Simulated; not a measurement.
**Geometry relaxation of C$_{2}$H$_{6}$OSi**

System: C$_{2}$H$_{6}$OSi.
Method: RKS PBE-D4/def2-SVP.

Figures and captions count atoms from 1; the log counts them from 0 in places.

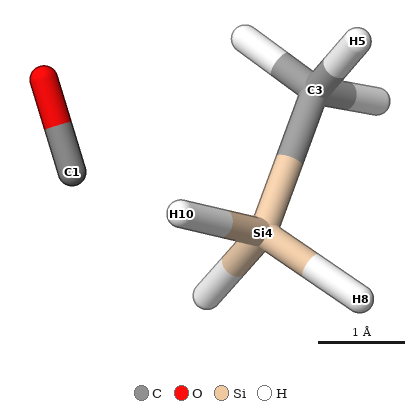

*The structure as given in the input (stick view, seen at a tilt; atoms are numbered from 1 in the order of the input).*

Summary:

| quantity | value |
| --- | --- |
| outcome | converged |
| total energy | −12080.8381 eV |
| mean-field energy | −12080.7145 eV |
| dispersion energy | −0.1236 eV |
| SCF solution under orbital rotations | stable |
| largest force (length of the vector) at the end | 0.031 eV/Å |
| dipole moment | 1.12 D |
| hardware | 4 threads of Intel Xeon, 31 GiB of memory available, shared host |
| wall time | 13 s (CPU time 41 s) |
| peak memory | 0.14 GiB |

Input file:
```yaml
crystal:
  periodic: [false, false, false]
  atoms:
    - {symbol: C, position_ang: [-0.448600, 0.330400, -3.222400]}
    - {symbol: O, position_ang: [0.426500, -0.322200, -3.519700]}
    - {symbol: C, position_ang: [0.858600, -0.316700, 1.210100]}
    - {symbol: Si, position_ang: [-0.793600, 0.291900, 0.504300]}
    - {symbol: H, position_ang: [1.684900, 0.300200, 0.867300]}
    - {symbol: H, position_ang: [1.066000, -1.339800, 0.908100]}
    - {symbol: H, position_ang: [0.858700, -0.289700, 2.296300]}
    - {symbol: H, position_ang: [-1.029200, 1.672200, 0.931600]}
    - {symbol: H, position_ang: [-1.876500, -0.565500, 0.992300]}
    - {symbol: H, position_ang: [-0.746800, 0.239200, -0.967900]}
basis:
  gaussian: {orbitals: def2-SVP}
hamiltonian: {xc: pbe, dispersion: d4}
relax: {f_tol: 0.03, max_steps: 250}
```

Launch command:
```bash
dft run in.yaml --threads 4 --pin off --events-out ev --progress --plain --max-ram 9574MiB
```

Output:
```
Functional definition: PBE
  name "PBE"
  cite "Perdew, Burke & Ernzerhof, Phys. Rev. Lett. 77, 3865 (1996) doi:10.1103/PhysRevLett.77.3865"
  parent pbe
  parameter kappa = 0.804
  parameter beta = 0.06672455060314922
  exchange = pbe_x(kappa = kappa, mu = beta*pi^2/3)
  correlation = pbe_c(beta = beta)
1003 factors; their error is unknown
mean field evaluation 1: about -12072.7862 eV, gradient 5.8e1 eV
mean field evaluation 2: about -12058.5520 eV, gradient 9.5e1 eV
mean field evaluation 4: about -12080.4236 eV, gradient 9.6e0 eV
mean field evaluation 8: about -12080.6252 eV, gradient 2.6e-1 eV
mean field evaluation 16: about -12080.5712 eV, gradient 8.6e-5 eV
mean field -12080.57121983 eV, -443.9528038236 hartree, gradient 1.2e-5 eV, S^2 0.000000; 0 other end points of the search recorded, 0 dependent functions left out
the calculation of the forces begins
reference -12080.57125432 eV, -443.9528050909 hartree; 20, 20 occupied and 70, 70 virtual orbitals, 1003 factors
relax step   1: F+E_penalty+E_count = -12080.70726111 eV  Δ(F+E_penalty+E_count) = +0.000e0 eV  max|allowed force component| = 1.114e0 eV/Å  Δτ_max = 0.0000 Å  (26 SCF iters, accepted)
these checks for a lower state are left out or cut short: starts, cluster_reference, orbital_swaps, neighbouring_geometries, increment
1003 factors; their error is unknown
mean field -12080.65955802 eV, -443.9560501922 hartree, gradient 2.0e-5 eV, S^2 0.000000; 0 other end points of the search recorded, 0 dependent functions left out
[... from here on the field's lines of each further geometry are left out, up to the last ...]
relax step   2: F+E_penalty+E_count = -12080.79150543 eV  Δ(F+E_penalty+E_count) = -8.424e-2 eV  max|allowed force component| = 1.647e0 eV/Å  Δτ_max = 0.1955 Å  (32 SCF iters, accepted)
relax step   3: F+E_penalty+E_count = -12080.83035768 eV  Δ(F+E_penalty+E_count) = -3.885e-2 eV  max|allowed force component| = 5.415e-1 eV/Å  Δτ_max = 0.1945 Å  (28 SCF iters, accepted)
relax step   4: F+E_penalty+E_count = -12080.83519850 eV  Δ(F+E_penalty+E_count) = -4.841e-3 eV  max|allowed force component| = 2.441e-1 eV/Å  Δτ_max = 0.1951 Å  (27 SCF iters, accepted)
relax step   5: F+E_penalty+E_count = -12080.83459215 eV  Δ(F+E_penalty+E_count) = +6.064e-4 eV  max|allowed force component| = 3.943e-1 eV/Å  Δτ_max = 0.0273 Å  (27 SCF iters, rejected (line search))
relax step   6: F+E_penalty+E_count = -12080.83641747 eV  Δ(F+E_penalty+E_count) = -1.219e-3 eV  max|allowed force component| = 2.464e-2 eV/Å  Δτ_max = 0.0133 Å  (27 SCF iters, accepted)
relax step   7: F+E_penalty+E_count = -12080.83687452 eV  Δ(F+E_penalty+E_count) = -4.570e-4 eV  max|allowed force component| = 9.273e-2 eV/Å  Δτ_max = 0.0411 Å  (28 SCF iters, accepted)
relax step   8: F+E_penalty+E_count = -12080.83729697 eV  Δ(F+E_penalty+E_count) = -4.224e-4 eV  max|allowed force component| = 4.360e-3 eV/Å  Δτ_max = 0.0300 Å  (28 SCF iters, accepted)
relax step   9: F+E_penalty+E_count = -12080.81548772 eV  Δ(F+E_penalty+E_count) = +2.181e-2 eV  max|allowed force component| = 1.736e0 eV/Å  Δτ_max = 0.1375 Å  (32 SCF iters, rejected (line search))
relax step  10: F+E_penalty+E_count = -12080.83631277 eV  Δ(F+E_penalty+E_count) = +9.842e-4 eV  max|allowed force component| = 4.473e-1 eV/Å  Δτ_max = 0.0671 Å  (28 SCF iters, rejected (line search))
relax step  11: F+E_penalty+E_count = -12080.83742949 eV  Δ(F+E_penalty+E_count) = -1.325e-4 eV  max|allowed force component| = 1.197e-1 eV/Å  Δτ_max = 0.0327 Å  (28 SCF iters, accepted)
relax step  12: F+E_penalty+E_count = -12080.83752292 eV  Δ(F+E_penalty+E_count) = -9.342e-5 eV  max|allowed force component| = 1.538e-1 eV/Å  Δτ_max = 0.0306 Å  (28 SCF iters, accepted)
relax step  13: F+E_penalty+E_count = -12080.83780633 eV  Δ(F+E_penalty+E_count) = -2.834e-4 eV  max|allowed force component| = 2.154e-3 eV/Å  Δτ_max = 0.0234 Å  (27 SCF iters, accepted)
the calculation of the forces begins
reference -12080.71448830 eV, -443.9580688425 hartree; 20, 20 occupied and 70, 70 virtual orbitals, 1003 factors
relax step  14: F+E_penalty+E_count = -12080.83803387 eV  Δ(F+E_penalty+E_count) = -2.275e-4 eV  max|allowed force component| = 2.471e-2 eV/Å  Δτ_max = 0.0370 Å  (27 SCF iters, accepted)
1003 factors; their error is unknown
mean field evaluation 128: about -12080.7145 eV, gradient 1.9e-4 eV
```

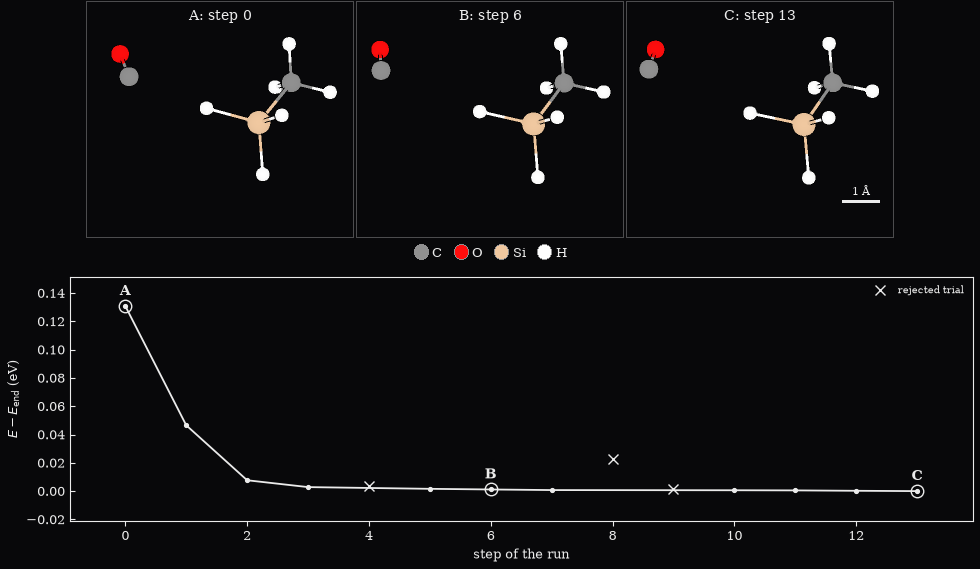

*Frames of the relaxation (ball-and-stick view, seen at a tilt) above the curves, on which the letters mark them (the first geometry is step 0 here and step 1 in the log).*

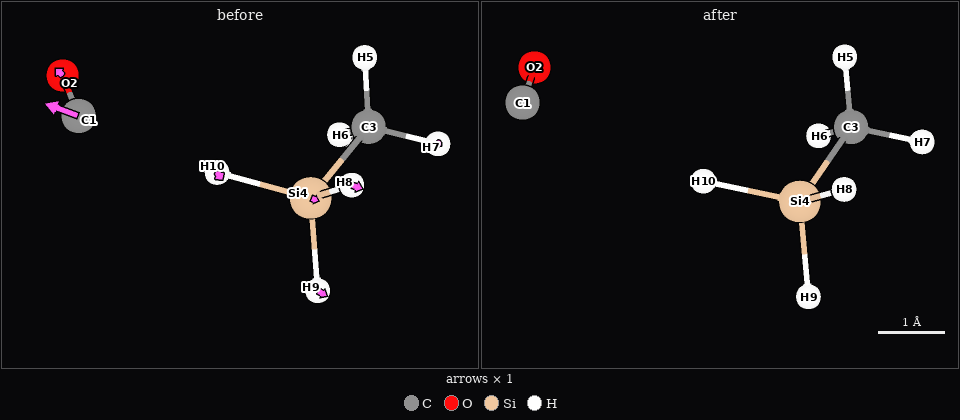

*Before (left) and after (right) the relaxation, at one scale (ball-and-stick view, seen at a tilt). The pink arrows give the displacements, at true length.*

The largest move after the best rigid fit is that of C1, 0.58 Å. Largest moves by element: C 0.58 Å, H 0.20 Å, O 0.19 Å, Si 0.15 Å. Among the contacts that change: Si4–H8 1.464 → 1.506 Å, Si4–H10 1.474 → 1.506 Å, C3–H5 1.087 → 1.109 Å, C1–O2 1.131 → 1.142 Å. The energy falls by 0.131 eV in 13 geometry steps. Largest force component: 1.1 eV/Å at the start, 0.025 eV/Å at the end. The line search rejected the trial steps at points 4, 8, 9 (counted from 0) and went back. (Atoms are counted from 1 in the order of the input.)

```
mean field -12080.71445240 eV, -443.9580675234 hartree, gradient 2.3e-5 eV, S^2 0.000000; 1 other end points of the search recorded, 0 dependent functions left out
the calculation of the forces begins
reference -12080.71448830 eV, -443.9580688425 hartree; 20, 20 occupied and 70, 70 virtual orbitals, 1003 factors
Total energy: -12080.83806977 eV, -443.9626103778 hartree
Atom 0 at    -0.374914     0.311104    -3.800389 Å, force    -0.022806     0.016452    -0.004024 eV/Å
Atom 1 at     0.538019    -0.360358    -3.663015 Å, force     0.024715    -0.017421     0.005741 eV/Å
Atom 2 at     0.868243    -0.321818     1.247228 Å, force    -0.001660     0.000086    -0.003163 eV/Å
Atom 3 at    -0.815669     0.299716     0.652931 Å, force     0.004205    -0.001338     0.000658 eV/Å
Atom 4 at     1.684730     0.321601     0.862080 Å, force    -0.000226     0.000304    -0.000030 eV/Å
Atom 5 at     1.052497    -1.357601     0.897631 Å, force    -0.000659     0.000729     0.000067 eV/Å
Atom 6 at     0.920589    -0.317942     2.354597 Å, force     0.000611    -0.000400    -0.000575 eV/Å
Atom 7 at    -1.064560     1.707546     1.126226 Å, force    -0.000264     0.000639     0.001085 eV/Å
Atom 8 at    -1.924186    -0.576354     1.174324 Å, force    -0.000983    -0.000633     0.000889 eV/Å
Atom 9 at    -0.884749     0.294106    -0.851614 Å, force    -0.002934     0.001581    -0.000649 eV/Å
Dipole moment:     0.201518    -0.093319     0.074374 e Å
```

Trajectory as extended XYZ (Å, eV, eV/Å), 14 frames, from step=1 to step=14:
```
10
Properties=species:S:1:pos:R:3:forces:R:3 step=1 energy=-12080.70726
C    -0.4486    0.3304   -3.2224   -1.0883   0.8390   0.1414
O     0.4265   -0.3222   -3.5197    1.1139  -0.8316  -0.3576
C     0.8586   -0.3167    1.2101   -0.5990   0.2230  -0.2719
Si   -0.7936    0.2919    0.5043    0.9059  -0.3596   0.2964
H     1.6849    0.3002    0.8673    0.5427   0.4650  -0.2700
H     1.0660   -1.3398    0.9081    0.0900  -0.7155  -0.2430
H     0.8587   -0.2897    2.2963   -0.0604   0.0427   0.7641
H    -1.0292    1.6722    0.9316   -0.1960   0.7326   0.1842
H    -1.8765   -0.5655    0.9923   -0.6214  -0.4016   0.2060
H    -0.7468    0.2392   -0.9679   -0.0874   0.0059  -0.4495
10
Properties=species:S:1:pos:R:3:forces:R:3 step=2 energy=-12080.79150
C    -0.4608    0.3598   -3.4153    1.6469  -1.2607  -0.2532
O     0.4558   -0.3461   -3.5169   -1.6224   1.2548   0.1557
C     0.8729   -0.3221    1.2292   -0.2109   0.0761  -0.0741
Si   -0.7863    0.2867    0.5493    0.2876  -0.1055   0.0393
H     1.7013    0.3101    0.8689    0.1359   0.1216  -0.0666
H     1.0718   -1.3589    0.9112    0.0216  -0.1856  -0.0584
H     0.8759   -0.2951    2.3309    0.0089   0.0020   0.2174
H    -1.0478    1.6966    0.9623   -0.0541   0.2146   0.0914
H    -1.9085   -0.5749    1.0244   -0.1767  -0.1213   0.0973
H    -0.7745    0.2439   -0.9441   -0.0370   0.0041  -0.1488
10
Properties=species:S:1:pos:R:3:forces:R:3 step=3 energy=-12080.83036
C    -0.4377    0.3547   -3.6083    0.5415  -0.4171  -0.0308
O     0.4696   -0.3485   -3.6173   -0.5303   0.4137  -0.0061
C     0.8734   -0.3228    1.2569   -0.1058   0.0398  -0.0391
Si   -0.7912    0.2880    0.5946    0.0841  -0.0302   0.0123
H     1.6989    0.3130    0.8859    0.0588   0.0515  -0.0244
H     1.0678   -1.3613    0.9300    0.0092  -0.0798  -0.0212
H     0.8916   -0.3003    2.3623    0.0035   0.0007   0.0902
H    -1.0551    1.7052    1.0199   -0.0110   0.0388   0.0338
H    -1.9188   -0.5780    1.0826   -0.0324  -0.0214   0.0352
H    -0.7985    0.2500   -0.9066   -0.0177   0.0040  -0.0498
10
Properties=species:S:1:pos:R:3:forces:R:3 step=4 energy=-12080.83520
C    -0.4094    0.3383   -3.6862    0.2441  -0.1857  -0.0478
O     0.4938   -0.3537   -3.8108   -0.2427   0.1859   0.0397
C     0.8707   -0.3215    1.2825   -0.0035   0.0040  -0.0113
Si   -0.7976    0.2910    0.6345   -0.0800   0.0287   0.0112
H     1.6945    0.3168    0.9026   -0.0085  -0.0118   0.0144
H     1.0610   -1.3622    0.9493    0.0006   0.0137   0.0130
H     0.9012   -0.3019    2.3911   -0.0047   0.0007  -0.0246
H    -1.0626    1.7128    1.0735    0.0223  -0.0870  -0.0183
H    -1.9280   -0.5773    1.1371    0.0723   0.0480  -0.0191
H    -0.8235    0.2579   -0.8736    0.0002   0.0035   0.0428
10
Properties=species:S:1:pos:R:3:forces:R:3 step=5 energy=-12080.83459 accepted=F
C    -0.4098    0.3365   -3.6589   -0.3923   0.3027   0.0428
O     0.4862   -0.3500   -3.8021    0.3943  -0.3023  -0.0562
C     0.8695   -0.3210    1.2793   -0.0469   0.0189  -0.0267
Si   -0.7977    0.2910    0.6272    0.0171  -0.0068   0.0234
H     1.6939    0.3155    0.9029    0.0314   0.0248  -0.0094
H     1.0614   -1.3605    0.9495    0.0061  -0.0407  -0.0080
H     0.8966   -0.3003    2.3861   -0.0050   0.0026   0.0389
H    -1.0594    1.7082    1.0648    0.0001  -0.0059   0.0043
H    -1.9228   -0.5761    1.1286    0.0038   0.0036   0.0047
H    -0.8179    0.2567   -0.8773   -0.0086   0.0030  -0.0138
10
Properties=species:S:1:pos:R:3:forces:R:3 step=6 energy=-12080.83642
C    -0.4093    0.3394   -3.6995    0.0139  -0.0096  -0.0140
O     0.4919   -0.3536   -3.8085   -0.0127   0.0098   0.0073
C     0.8698   -0.3212    1.2830   -0.0144   0.0067  -0.0173
Si   -0.7983    0.2909    0.6347   -0.0148   0.0056   0.0136
H     1.6941    0.3163    0.9050    0.0066   0.0025   0.0033
H     1.0610   -1.3616    0.9518    0.0028  -0.0071   0.0033
H     0.8986   -0.3010    2.3908   -0.0044   0.0014   0.0040
H    -1.0604    1.7086    1.0751    0.0065  -0.0246  -0.0035
H    -1.9237   -0.5763    1.1390    0.0210   0.0131  -0.0041
H    -0.8238    0.2585   -0.8713   -0.0045   0.0023   0.0073
10
Properties=species:S:1:pos:R:3:forces:R:3 step=7 energy=-12080.83688
C    -0.4099    0.3421   -3.7405    0.0927  -0.0712  -0.0138
O     0.4934   -0.3549   -3.8079   -0.0920   0.0711   0.0119
C     0.8697   -0.3213    1.2861   -0.0065   0.0028  -0.0151
Si   -0.7988    0.2908    0.6398    0.0106  -0.0034   0.0081
H     1.6945    0.3161    0.9091    0.0047   0.0019   0.0014
H     1.0612   -1.3620    0.9559    0.0021  -0.0051   0.0014
H     0.8976   -0.3007    2.3938   -0.0032   0.0011   0.0069
H    -1.0591    1.7061    1.0827   -0.0007   0.0054   0.0026
H    -1.9210   -0.5761    1.1467   -0.0034  -0.0038   0.0019
H    -0.8275    0.2599   -0.8656   -0.0044   0.0012  -0.0051
10
Properties=species:S:1:pos:R:3:forces:R:3 step=8 energy=-12080.83730
C    -0.4032    0.3377   -3.7660    0.0000   0.0001  -0.0041
O     0.5032   -0.3566   -3.7796    0.0007  -0.0003   0.0044
C     0.8699   -0.3216    1.2787   -0.0003  -0.0001   0.0039
Si   -0.8019    0.2922    0.6436   -0.0013   0.0003   0.0029
H     1.6945    0.3156    0.9007    0.0001   0.0013  -0.0016
H     1.0603   -1.3626    0.9485   -0.0009  -0.0004  -0.0021
H     0.9006   -0.3016    2.3868   -0.0001  -0.0003  -0.0032
H    -1.0597    1.7058    1.0945    0.0006   0.0000   0.0015
H    -1.9204   -0.5774    1.1546    0.0005  -0.0003   0.0010
H    -0.8432    0.2684   -0.8618    0.0006  -0.0003  -0.0026
10
Properties=species:S:1:pos:R:3:forces:R:3 step=9 energy=-12080.81549 accepted=F
C    -0.3795    0.3164   -3.8462    1.7355  -1.2745   0.3750
O     0.5434   -0.3610   -3.6481   -1.7339   1.2735  -0.3704
C     0.8695   -0.3227    1.2462    0.0055  -0.0040   0.0507
Si   -0.8154    0.2989    0.6555   -0.0134   0.0069  -0.0138
H     1.6899    0.3166    0.8622   -0.0118  -0.0012  -0.0082
H     1.0538   -1.3624    0.9079   -0.0075   0.0117  -0.0095
H     0.9164   -0.3104    2.3549    0.0081  -0.0040  -0.0292
H    -1.0629    1.7060    1.1361    0.0031  -0.0198  -0.0094
H    -1.9210   -0.5800    1.1816    0.0121   0.0116  -0.0085
H    -0.8943    0.2985   -0.8501    0.0022  -0.0002   0.0232
10
Properties=species:S:1:pos:R:3:forces:R:3 step=10 energy=-12080.83631 accepted=F
C    -0.3938    0.3293   -3.8048    0.4473  -0.3372   0.0439
O     0.5192   -0.3586   -3.7144   -0.4460   0.3365  -0.0418
C     0.8697   -0.3221    1.2645    0.0033  -0.0023   0.0220
Si   -0.8077    0.2951    0.6483   -0.0051   0.0028  -0.0036
H     1.6922    0.3166    0.8839   -0.0047  -0.0005  -0.0036
H     1.0575   -1.3622    0.9297   -0.0027   0.0045  -0.0043
H     0.9077   -0.3062    2.3728    0.0039  -0.0020  -0.0120
H    -1.0609    1.7061    1.1119    0.0003  -0.0095  -0.0044
H    -1.9208   -0.5788    1.1655    0.0060   0.0065  -0.0045
H    -0.8630    0.2807   -0.8573   -0.0025   0.0012   0.0084
10
Properties=species:S:1:pos:R:3:forces:R:3 step=11 energy=-12080.83743
C    -0.3992    0.3343   -3.7871    0.1197  -0.0910   0.0032
O     0.5099   -0.3576   -3.7476   -0.1186   0.0905  -0.0019
C     0.8698   -0.3218    1.2723    0.0017  -0.0013   0.0117
Si   -0.8045    0.2935    0.6459   -0.0016   0.0010  -0.0009
H     1.6933    0.3163    0.8934   -0.0022   0.0000  -0.0023
H     1.0590   -1.3623    0.9397   -0.0013   0.0020  -0.0027
H     0.9037   -0.3039    2.3805    0.0022  -0.0012  -0.0063
H    -1.0600    1.7060    1.1027   -0.0003  -0.0045  -0.0020
H    -1.9205   -0.5782    1.1598    0.0028   0.0034  -0.0022
H    -0.8514    0.2737   -0.8597   -0.0024   0.0011   0.0034
10
Properties=species:S:1:pos:R:3:forces:R:3 step=12 energy=-12080.83752
C    -0.3952    0.3325   -3.8100    0.1538  -0.1172   0.0152
O     0.5117   -0.3577   -3.7171   -0.1524   0.1165  -0.0134
C     0.8702   -0.3222    1.2689    0.0005  -0.0003   0.0052
Si   -0.8059    0.2942    0.6479   -0.0037   0.0012  -0.0021
H     1.6922    0.3172    0.8887   -0.0012  -0.0001  -0.0016
H     1.0586   -1.3616    0.9327   -0.0009   0.0014  -0.0021
H     0.9077   -0.3072    2.3769    0.0007  -0.0005  -0.0045
H    -1.0609    1.7058    1.1068    0.0008  -0.0021   0.0006
H    -1.9209   -0.5780    1.1626    0.0018   0.0012   0.0001
H    -0.8575    0.2771   -0.8575    0.0006   0.0000   0.0024
10
Properties=species:S:1:pos:R:3:forces:R:3 step=13 energy=-12080.83781
C    -0.3886    0.3247   -3.8091    0.0004  -0.0005  -0.0005
O     0.5198   -0.3576   -3.6950    0.0012  -0.0003   0.0022
C     0.8696   -0.3221    1.2616   -0.0002  -0.0001  -0.0006
Si   -0.8090    0.2960    0.6492   -0.0006   0.0004   0.0008
H     1.6897    0.3186    0.8798   -0.0003   0.0002  -0.0010
H     1.0566   -1.3603    0.9208   -0.0003   0.0002  -0.0013
H     0.9120   -0.3109    2.3694    0.0004  -0.0004  -0.0009
H    -1.0619    1.7063    1.1131    0.0000   0.0001   0.0008
H    -1.9218   -0.5774    1.1661    0.0000  -0.0001   0.0005
H    -0.8664    0.2827   -0.8558   -0.0006   0.0005   0.0001
10
Properties=species:S:1:pos:R:3:forces:R:3 step=14 energy=-12080.83803
C    -0.3749    0.3111   -3.8004   -0.0228   0.0165  -0.0040
O     0.5380   -0.3604   -3.6630    0.0247  -0.0174   0.0057
C     0.8682   -0.3218    1.2472   -0.0017   0.0001  -0.0032
Si   -0.8157    0.2997    0.6529    0.0042  -0.0013   0.0007
H     1.6847    0.3216    0.8621   -0.0002   0.0003   0.0000
H     1.0525   -1.3576    0.8976   -0.0007   0.0007   0.0001
H     0.9206   -0.3179    2.3546    0.0006  -0.0004  -0.0006
H    -1.0646    1.7075    1.1262   -0.0003   0.0006   0.0011
H    -1.9242   -0.5764    1.1743   -0.0010  -0.0006   0.0009
H    -0.8847    0.2941   -0.8516   -0.0029   0.0016  -0.0006
```

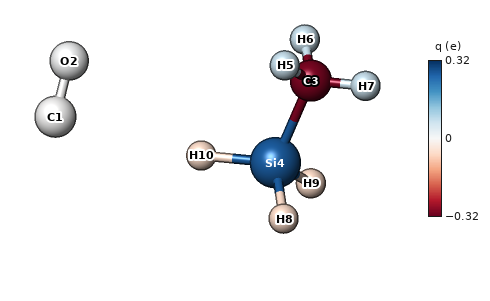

*Mulliken charges, as the colour of each atom (ball-and-stick view, seen at a tilt; atoms are numbered from 1 in the order of the input; Mulliken charges depend strongly on the basis).*

By element: C −0.30 to 0.00, O 0.00, Si +0.27 and H −0.06 to +0.07 e.
